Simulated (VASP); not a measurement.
AlGaN2: geometry relaxation (part 1 of 2)

System: AlGaN2 (P3m1, 4 atoms in the cell).
Method: Kohn-Sham DFT of a periodic cell, PBE, VASP PAW PBE potentials, recommended, no spin polarisation (VASP 6.6.1).

The structure derives from a Materials Project entry. It belongs to a series of runs on one base structure; here: volume × 0.88, shape and atoms relaxed.

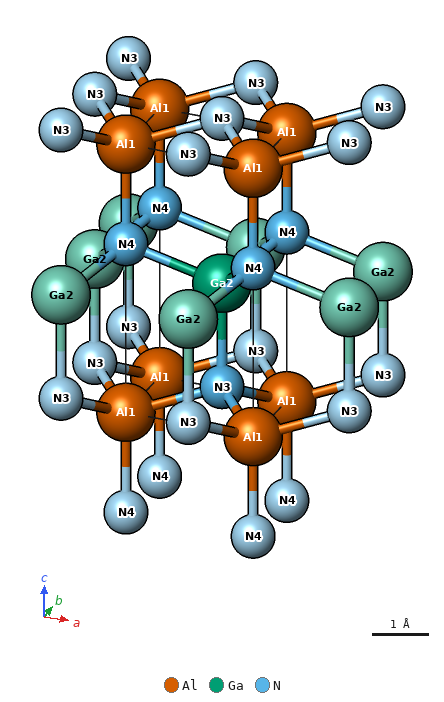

*The structure as given in the input (ball-and-stick view of the cell of the calculation, seen slightly off an axis; neighbours outside the cell are drawn fainter; atoms are numbered from 1 in the order of the input).*

Near neighbours in the crystal (not all of them lie inside the picture): Al has 4 N at 1.83 to 1.84 Å; Ga has 4 N at 1.87 to 1.90 Å; N has 3 Al at 1.84 Å and 1 Ga at 1.90 Å; N has 1 Al at 1.83 Å and 3 Ga at 1.87 Å.

**INCAR**
```
SYSTEM = AlGaN2
PREC = Accurate
ENCUT = 600
EDIFF = 1E-7
ISMEAR = 0
SIGMA = 0.02
LREAL = .FALSE.
LASPH = .TRUE.
NELM = 100
ALGO = Normal
ISIF = 4
LWAVE = .FALSE.
LCHARG = .FALSE.
GGA = PE
IBRION = 2
NSW = 50
EDIFFG = -0.01
```

**KPOINTS**
```
Automatic mesh
0
G
  9 9 6
  0 0 0
```

**POSCAR**
```
AlGaN2
1.0
    3.0416315262      0.0000000000      0.0000000000
   -1.5208157631      2.6341301707      0.0000000000
    0.0000000000      0.0000000000      4.9225793277
Al Ga N
1 1 2
Direct
    0.0000000000      0.0000000000      0.9998958435
    0.6666666667      0.3333333333      0.4969370325
    0.6666666667      0.3333333333      0.1113396229
    0.0000000000      0.0000000000      0.6282275110
```

Launch command:
```bash
cat potpaw_PBE.64/Al/POTCAR potpaw_PBE.64/Ga_d/POTCAR potpaw_PBE.64/N/POTCAR > POTCAR
mpirun -np 1 vasp_std > vasp.out
```

**OSZICAR**
```
N       E                     dE             d eps       ncg     rms          rms(c)
DAV:   1     0.203074771733E+03    0.20307E+03   -0.14289E+04  2133   0.258E+03
DAV:   2    -0.113851321256E+02   -0.21446E+03   -0.20798E+03  2540   0.478E+02
DAV:   3    -0.309864683744E+02   -0.19601E+02   -0.19424E+02  2558   0.134E+02
DAV:   4    -0.314732146705E+02   -0.48675E+00   -0.48601E+00  2946   0.215E+01
DAV:   5    -0.314811957209E+02   -0.79811E-02   -0.79756E-02  2954   0.236E+00    0.123E+01
DAV:   6    -0.264969387064E+02    0.49843E+01   -0.19708E+01  3202   0.691E+01    0.389E+00
DAV:   7    -0.265774959897E+02   -0.80557E-01   -0.17878E+00  2434   0.136E+01    0.287E+00
DAV:   8    -0.265775421977E+02   -0.46208E-04   -0.27604E-01  3060   0.961E+00    0.788E-01
DAV:   9    -0.265599321643E+02    0.17610E-01   -0.77211E-02  3183   0.602E+00    0.305E-01
DAV:  10    -0.265598619919E+02    0.70172E-04   -0.73486E-03  2798   0.971E-01    0.103E-01
DAV:  11    -0.265600382842E+02   -0.17629E-03   -0.67992E-04  3094   0.451E-01    0.228E-02
DAV:  12    -0.265600541503E+02   -0.15866E-04   -0.85748E-05  3092   0.166E-01    0.105E-02
DAV:  13    -0.265600582057E+02   -0.40554E-05   -0.72098E-06  2724   0.284E-02    0.560E-03
DAV:  14    -0.265600583405E+02   -0.13487E-06   -0.18314E-06  2805   0.271E-02    0.120E-03
DAV:  15    -0.265600583331E+02    0.74574E-08   -0.34037E-07  2313   0.649E-03
   1 F= -.26560058E+02 E0= -.26560058E+02  d E =-.265601E+02
       N       E                     dE             d eps       ncg     rms          rms(c)
DAV:   1    -0.265601081930E+02   -0.49852E-04   -0.14964E-02  2233   0.111E+00    0.323E-02
DAV:   2    -0.265601158575E+02   -0.76645E-05   -0.33749E-04  3000   0.198E-01    0.207E-02
DAV:   3    -0.265601059707E+02    0.98868E-05   -0.38567E-05  2827   0.662E-02    0.740E-03
DAV:   4    -0.265601049568E+02    0.10138E-05   -0.60896E-06  2718   0.318E-02    0.434E-03
DAV:   5    -0.265601047031E+02    0.25376E-06   -0.21965E-06  3498   0.175E-02    0.128E-03
DAV:   6    -0.265601047289E+02   -0.25795E-07   -0.42224E-07  2187   0.702E-03
   2 F= -.26560105E+02 E0= -.26560105E+02  d E =-.463958E-04
       N       E                     dE             d eps       ncg     rms          rms(c)
DAV:   1    -0.265601156690E+02   -0.10966E-04   -0.13640E-03  2226   0.336E-01    0.981E-03
DAV:   2    -0.265601163510E+02   -0.68195E-06   -0.30701E-05  2997   0.602E-02    0.620E-03
DAV:   3    -0.265601154654E+02    0.88557E-06   -0.34129E-06  2762   0.199E-02    0.222E-03
DAV:   4    -0.265601153888E+02    0.76603E-07   -0.55175E-07  2607   0.949E-03
   3 F= -.26560115E+02 E0= -.26560115E+02  d E =-.570557E-04
       N       E                     dE             d eps       ncg     rms          rms(c)
DAV:   1    -0.265601181363E+02   -0.26710E-05   -0.16079E-03  2155   0.337E-01    0.655E-03
DAV:   2    -0.265601193523E+02   -0.12159E-05   -0.27141E-05  2691   0.575E-02    0.420E-03
DAV:   3    -0.265601189513E+02    0.40101E-06   -0.14903E-06  3040   0.120E-02    0.158E-03
DAV:   4    -0.265601189316E+02    0.19651E-07   -0.30129E-07  2277   0.474E-03
   4 F= -.26560119E+02 E0= -.26560119E+02  d E =-.354284E-05
```

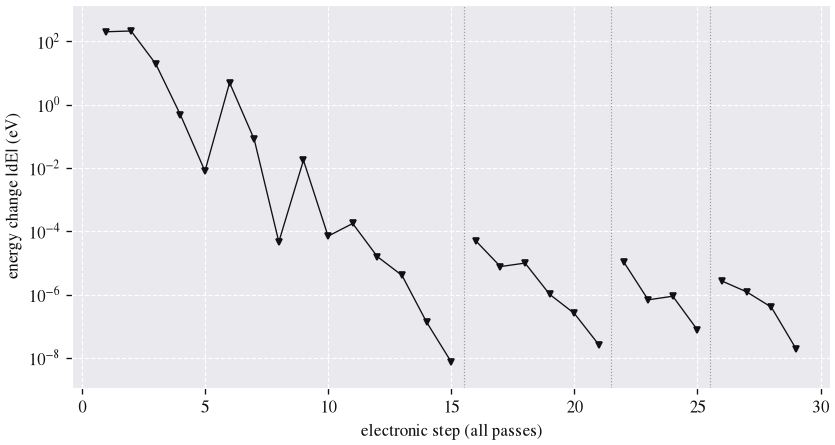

*Convergence of the self-consistent field: energy change |dE| against the electronic step. Each stretch between dotted lines is the SCF of one geometry step of a relaxation.*

The 4 ionic steps take 4 to 15 electronic steps each. The density is held fixed in the first few steps, and dE rises again when its update begins.

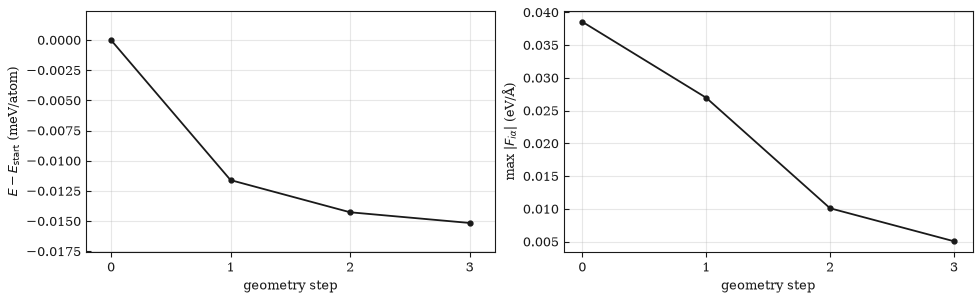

*Progress of the relaxation, step by step (steps are counted from 0).*

No atom moves by more than 0.005 Å relative to the cell. The space group stays P3m1 (No. 156). After 3 geometry steps the energy has fallen by next to nothing (0.0 meV per atom). Largest force component: 0.039 eV/Å at the start, 0.0051 eV/Å at the end. (Atoms are counted from 1 in the order of the input.)

**Parts of OUTCAR**
```
SYSTEM = AlGaN2
   PREC = Accurate
   ENCUT = 600
   EDIFF = 1E-7
   ISMEAR = 0
   LREAL = .FALSE.
   LASPH = .TRUE.
   NELM = 100
   ISIF = 4
   GGA = PE
   IBRION = 2
   NSW = 50
   EDIFFG = -0.01

 ion  position               nearest neighbor table
   1  0.000  0.000  1.000-   4 1.83   3 1.84   3 1.84   3 1.84   2 3.01   2 3.01   2 3.01   2 3.04
                             2 3.04   2 3.04
   2  0.667  0.333  0.497-   4 1.87   4 1.87   4 1.87   3 1.90   1 3.01   1 3.01   1 3.01   1 3.04
                             1 3.04   1 3.04
   3  0.667  0.333  0.111-   1 1.84   1 1.84   1 1.84   2 1.90
   4  0.000  0.000  0.628-   1 1.83   2 1.87   2 1.87   2 1.87

  LATTYP: Found a hexagonal cell.
 ALAT       =     3.0416315262
 C/A-ratio  =     1.6184009422

  Lattice vectors:

 A1 = (   3.0416315262,   0.0000000000,   0.0000000000)
 A2 = (  -1.5208157631,   2.6341301707,   0.0000000000)
 A3 = (   0.0000000000,   0.0000000000,   4.9225793277)

Analysis of symmetry for initial positions (statically):
=====================================================================
 Subroutine PRICEL returns:
 Original cell was already a primitive cell.

 Routine SETGRP: Setting up the symmetry group for a
 hexagonal supercell.

 Subroutine GETGRP returns: Found  6 space group operations
 (whereof  6 operations were pure point group operations)
 out of a pool of 24 trial point group operations.

The static configuration has the point symmetry C_3v.

Analysis of symmetry for dynamics (positions and initial velocities):
=====================================================================
 Subroutine PRICEL returns:
 Original cell was already a primitive cell.

 Routine SETGRP: Setting up the symmetry group for a
 hexagonal supercell.

 Subroutine GETGRP returns: Found  6 space group operations
 (whereof  6 operations were pure point group operations)
 out of a pool of 24 trial point group operations.

The dynamic configuration has the point symmetry C_3v.

 Subroutine INISYM returns: Found  6 space group operations
 (whereof  6 operations are pure point group operations),
 and found     1 'primitive' translations

----------------------------------------------------------------------------------------

                                     Primitive cell

  volume of cell :      39.4400

  direct lattice vectors                    reciprocal lattice vectors
     3.041631526  0.000000000  0.000000000     0.328770922  0.189815980  0.000000000
    -1.520815763  2.634130171  0.000000000     0.000000000  0.379631960  0.000000000
     0.000000000  0.000000000  4.922579328     0.000000000  0.000000000  0.203145533

  length of vectors
     3.041631526  3.041631526  4.922579328     0.379631960  0.379631960  0.203145533

  position of ions in fractional coordinates (direct lattice)
     0.000000000  0.000000000  0.999895843
     0.666666667  0.333333333  0.496937032
     0.666666667  0.333333333  0.111339623
     0.000000000  0.000000000  0.628227511

  ion indices of the primitive-cell ions
   primitive index   ion index
                 1           1
                 2           2
                 3           3
                 4           4

----------------------------------------------------------------------------------------

 KPOINTS: Automatic mesh

Automatic generation of k-mesh.
 Grid dimensions read from file:
 generate k-points for:    9    9    6

 Generating k-lattice:

  Cartesian coordinates                     Fractional coordinates (reciprocal lattice)
     0.036530102  0.021090664  0.000000000     0.111111111  0.000000000  0.000000000
     0.000000000  0.042181329  0.000000000     0.000000000  0.111111111  0.000000000
     0.000000000  0.000000000  0.033857589     0.000000000  0.000000000  0.166666667

  Length of vectors
     0.042181329  0.042181329  0.033857589

  Shift w.r.t. Gamma in fractional coordinates (k-lattice)
     0.000000000  0.000000000  0.000000000

 Subroutine IBZKPT returns following result:
 ===========================================

 Found     62 irreducible k-points:

 Following reciprocal coordinates:
            Coordinates               Weight
  0.000000  0.000000  0.000000      1.000000
  0.111111 -0.000000  0.000000      6.000000
  0.222222 -0.000000  0.000000      6.000000
  0.333333  0.000000  0.000000      6.000000
  0.444444 -0.000000  0.000000      6.000000
  0.111111  0.111111  0.000000      6.000000
  0.222222  0.111111  0.000000     12.000000
  0.333333  0.111111  0.000000     12.000000
  0.444444  0.111111  0.000000      6.000000
  0.222222  0.222222  0.000000      6.000000
  0.333333  0.222222  0.000000     12.000000
  0.333333  0.333333  0.000000      2.000000
  0.000000  0.000000  0.166667      2.000000
  0.111111 -0.000000  0.166667      6.000000
  0.000000  0.111111  0.166667      6.000000
  0.222222 -0.000000  0.166667      6.000000
  0.000000  0.222222  0.166667      6.000000
  0.333333  0.000000  0.166667      6.000000
  0.000000  0.333333  0.166667      6.000000
  0.444444 -0.000000  0.166667      6.000000
  0.000000  0.444444  0.166667      6.000000
  0.111111  0.111111  0.166667     12.000000
  0.222222  0.111111  0.166667     12.000000
 -0.111111  0.333333  0.166667     12.000000
 [... further k-points ...]
   k-points           NKPTS =     62   k-points in BZ     NKDIM =     62   number of bands    NBANDS=     17
   number of dos      NEDOS =    301   number of ions     NIONS =      4
   total plane-waves  NPLWV =  23040
   dimension x,y,z NGX =    24 NGY =   24 NGZ =   40
   dimension x,y,z NGXF=    48 NGYF=   48 NGZF=   80
   ions per type =               1   1   2
   NGX,Y,Z   is equivalent  to a cutoff of  13.12, 13.12, 13.51 a.u.
   NGXF,Y,Z  is equivalent  to a cutoff of  26.24, 26.24, 27.02 a.u.
 SYSTEM =  AlGaN2
   PREC   = accura    normal or accurate (medium, high low for compatibility)
   ISTART =      0    job   : 0-new  1-cont  2-samecut
   ICHARG =      2    charge: 1-file 2-atom 10-const
   ISPIN  =      1    spin polarized calculation?
   LNONCOLLINEAR =      F non collinear calculations
   LSORBIT =      F    spin-orbit coupling
   LASPH  =      T    aspherical Exc in radial PAW
   ENCUT  =  600.0 eV  44.10 Ry    6.64 a.u.   6.07  6.07  9.83*2*pi/ulx,y,z
   NELM   =    100;   NELMIN=  2; NELMDL= -5     # of ELM steps
   EDIFF  = 0.1E-06   stopping-criterion for ELM
   LREAL  =      F    real-space projection
   EDIFFG = -.1E-01   stopping-criterion for IOM
   NSW    =     50    number of steps for IOM
   IBRION =      2    ionic relax: 0-MD 1-quasi-New 2-CG
   NFREE  =      1    steps in history (QN), initial steepest desc. (CG)
   ISIF   =      4    stress and relaxation
   ISYM   =      2    0-nonsym 1-usesym 2-fastsym
   POTIM  = 0.5000    time-step for ionic-motion
   TEBEG  =    0.0;   TEEND  =   0.0 temperature during run
   PSTRESS=    0.0 pullay stress
   NELECT =      26.0000    total number of electrons
   NUPDOWN=      -1.0000    fix difference up-down
   EMIN   =  10.00;   EMAX   =-10.00  energy-range for DOS
   EFERMI =   0.00;   METHOD = LEGACY
   ISMEAR =     0;   SIGMA  =   0.02  broadening in eV -4-tet -1-fermi 0-gaus
   EFERMI_NEDOS =   21; number of points for ismear=-14 and -15
   IALGO  =     38    algorithm
   IMIX   =      4    mixing-type and parameters
     AMIX     =   0.40;   BMIX     =  1.00
     AMIX_MAG =   1.60;   BMIX_MAG =  1.00
  volume/ion in A,a.u.               =       9.86        66.54
  Fermi-wavevector in a.u.,A,eV,Ry     =   1.424800  2.692481 27.620557  2.030054
  Thomas-Fermi vector in A             =   2.545252
   LORBIT       =      0    0 simple, 1 ext, 2 COOP (PROOUT), +10 PAW based schemes
   GGA     = PE    functional components
   LHFCALC =     F    Hartree Fock is set to
   AEXX    =    0.0000 exact exchange contribution
   IVDW    =     0    specifies the selected vdW correction
   LEPSILON=     F    determine dielectric tensor
   LRPA    =     F    only Hartree local field effects (RPA)
 conjugate gradient relaxation of ions
 non-spin polarized calculation
 Gauss-broadening in eV      SIGMA  =   0.02
  energy-cutoff  :      600.00
  volume of cell :       39.44
 maximum number of plane-waves:      1350
   NGX = 13   NGY = 13   NGZ = 19

--------------------------------------- Ionic step        1  -------------------------------------------

 number of electron      25.9999991 magnetization

 Free energy of the ion-electron system (eV)
  ---------------------------------------------------
  ext. energy  EPLUGINS =         0.00000000
  ---------------------------------------------------
  free energy    TOTEN  =       -26.56005833 eV

  energy without entropy =      -26.56005833  energy(sigma->0) =      -26.56005833

------------------------ aborting loop because EDIFF is reached ----------------------------------------

  FORCE on cell =-STRESS in cart. coord.  units (eV):
  Direction    XX          YY          ZZ          XY          YZ          ZX
  --------------------------------------------------------------------------------------
  -------------------------------------------------------------------------------------
  Total        7.4524174      7.4524174      7.4123388     -0.0000000     -0.0000000      0.0000000
  in kB      302.7409707    302.7409707    301.1128501     -0.0000000     -0.0000000      0.0000000
  external PRESSURE =     302.1982638 kB  Pullay stress =       0.0000000 kB

 VOLUME and BASIS-vectors are now :
```

Timing: the PBE cell relaxation behind this (4 atoms in its input) took 38 s of wall time on one MPI rank of Intel Xeon 6975P-C (Granite Rapids). The host was shared with other jobs, which can slow a run.
